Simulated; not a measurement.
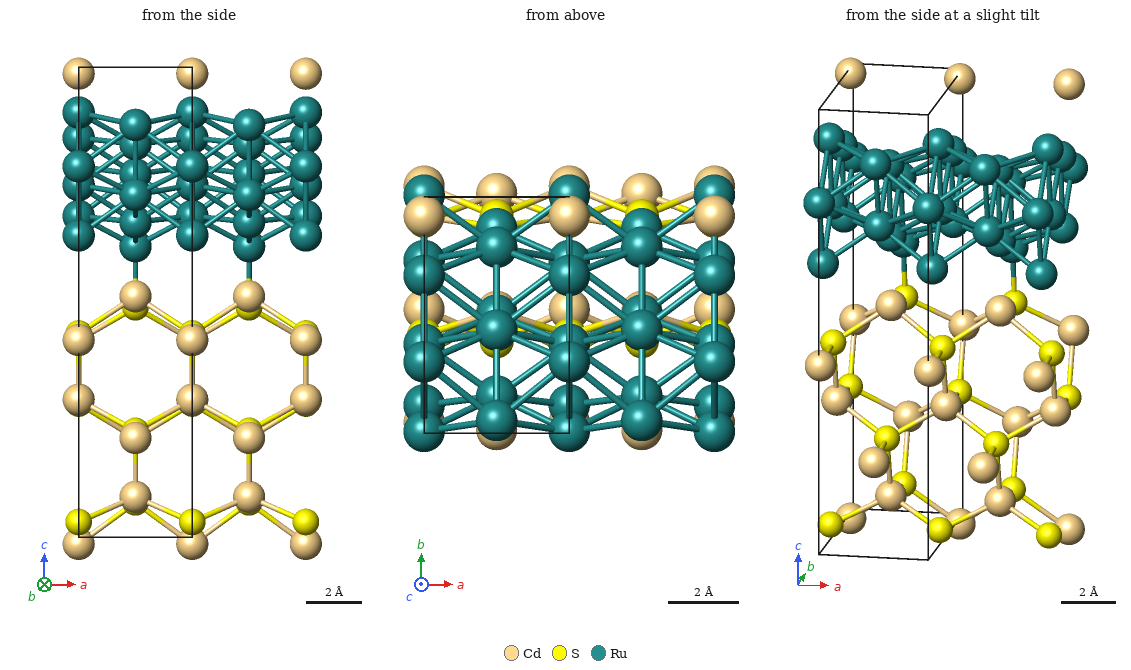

A ball-and-stick picture of a periodic stack of two materials, seen from the side, from above and from the side at a slight tilt; the box is the simulation cell in a reduced setting, and 2×1 cells are drawn in the plane (a layer on the cell's face shows at both ends).

**State the materials and surface orientations.**

CdS (1 0 0) (P6_3mc, 12 atoms) and Ru (2 1 0) (P6_3/mmc, 12 atoms).

**Give the in-plane cell and the period of the stack.**

The in-plane vectors are 4.20 and 6.83 Å long, those of CdS, to which Ru is strained; the stack repeats after 17.4 Å.

The atoms and the stacking vector were relaxed with DFT PBE, scalar-relativistic, plane waves, PAW, the in-plane cell held. The two parents, named as they started, are listed structures, not always the stable forms, and thin layers can change their stacking on relaxation.

The PBE cell relaxation behind this (24 atoms in its input) took 11 min of wall time on 4 threads of Intel Xeon 6975P-C (Granite Rapids), with a peak memory of 3.9 GiB. The host was shared with other jobs. The program was a development build.
